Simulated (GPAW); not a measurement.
# XANES of ZnSe at the Zn K edge

Stilleite (ZnSe) in the cubic space group F4̄3m, with a = 5.668 Å. The absorbing Zn atom has four Se at 2.45 Å as nearest neighbours. GPAW gave the spectrum, with PBE and dipole transitions into the empty bands. One of the 8 atoms of the repeated cell carries a full core hole. The lines are broadened by a Gaussian of 1.67 eV full width that widens to 3.5 eV at 25 eV.

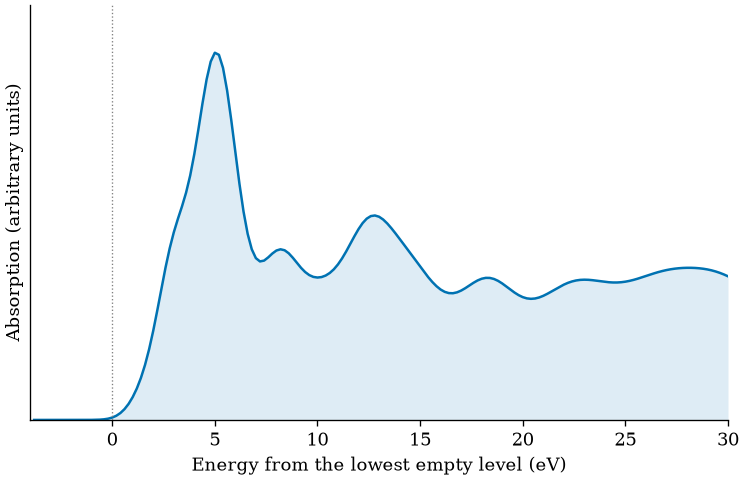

The dipole rule lets the 1s electron go into empty p states of the Zn atom alone. The curve peaks 5.1 eV above the lowest empty level; further maxima stand at 8.2 eV, 12.8 eV, 18.3 eV and 28.1 eV (46 %, 56 %, 39 % and 41 % of its height). Only 5.7 Å part a hole from its images, so a larger cell could change the shape somewhat.

Values given without a source come from calculations.

Run times and hardware (GPAW, PBE, ZnSe, cutoff 430 eV), all on 4 MPI ranks of Arm Neoverse V1, shared host:

| run | atoms | k-mesh | spectrum's k-mesh | empty bands | core hole | wall time |
| --- | --- | --- | --- | --- | --- | --- |
| SCF | 2 | 8×8×8 | – | – | – | 6.6 s |
| core-level spectrum | 8 | 3×3×3 | 4×4×4 | 111 | FCH | 44 s |
